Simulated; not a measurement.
# The refractive index n and extinction coefficient k of AlN

AlN (space group P6₃mc, No. 186), a = 3.113 Å and c = 4.981 Å. The response was computed with PBEsol, from independent transitions between the bands, on a mesh of 12 × 12 × 7 k-points with the bands interpolated in between, with Gaussian lines of 0.17 eV full width. The curves follow from the dielectric function for the field across the optic axis.

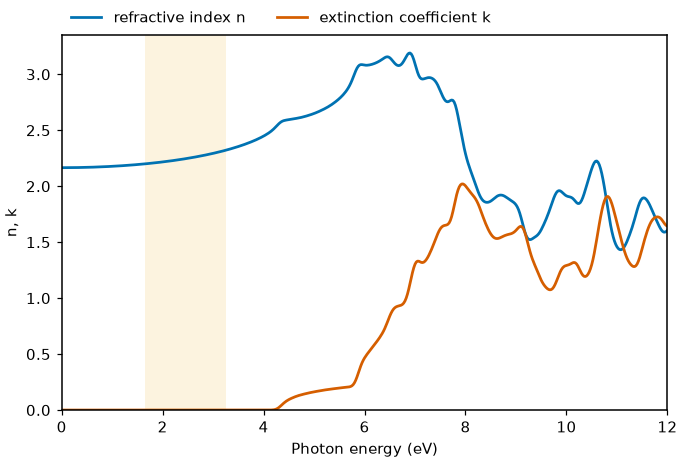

Far below the gap n is 2.17, and at 3 eV it has grown to 2.29. The smallest vertical gap is 4.13 eV. Visible light is shaded. All of it lies below the calculated gap, so a perfect crystal would be colourless at this level.

Excitons, which would raise the index near the gap, are left out. Local fields are left out too. Since PBEsol tends to underestimate gaps, a measured index is probably lower.

Cost of the run (SCF, optical response and bands, PBEsol, AlN, 4 atoms, k-mesh 8×8×5, cutoff 420 eV, dense mesh 12×12×7): 30 s of wall time on 4 threads of AMD EPYC (Zen 3), shared host.
